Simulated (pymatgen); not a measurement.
# Reading strain from powder lines: Ti₃InC

Ti₃InC, cubic, space group Pm3̄m (No. 221), with a = 4.236 Å (computed by DFT). Kinematic patterns for X-rays of 0.7293 Å, computed for this cell and for copies with all axes scaled by +0.5 % and +2.0 %.

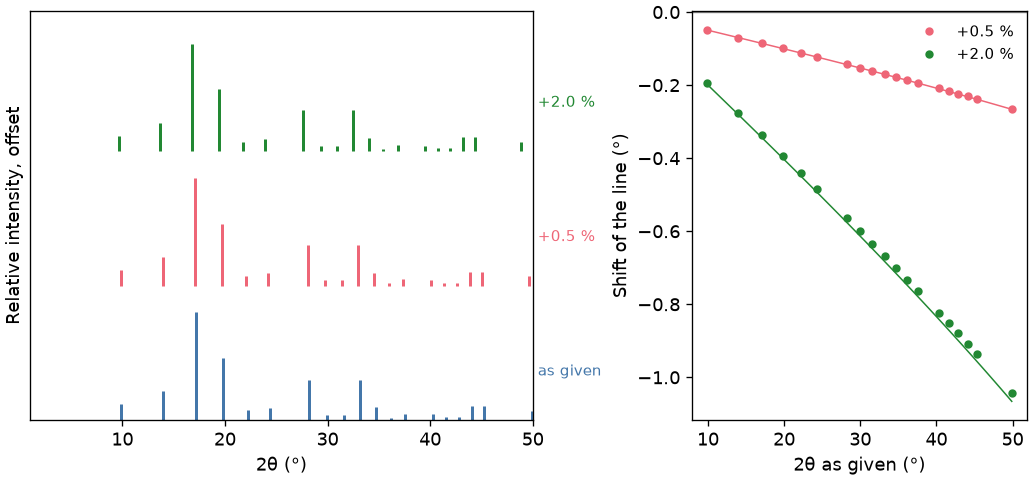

When every axis grows by 2.0 %, (100) at 9.88° moves by −0.19° and (422) at 49.89° by −1.04°. Differentiating Bragg's law gives Δ(2θ) = −2 tan θ · Δd/d (the curves on the right), so the same strain shifts lines at high angles most. That's why lattice constants are best taken from them. The run says nothing on whether this crystal structure is the stable one.

What the underlying runs cost (pymatgen, X-ray powder pattern, Ti3InC): 2 runs, 1.3 to 1.4 s each, on 1 thread of Arm Neoverse V1, shared host.
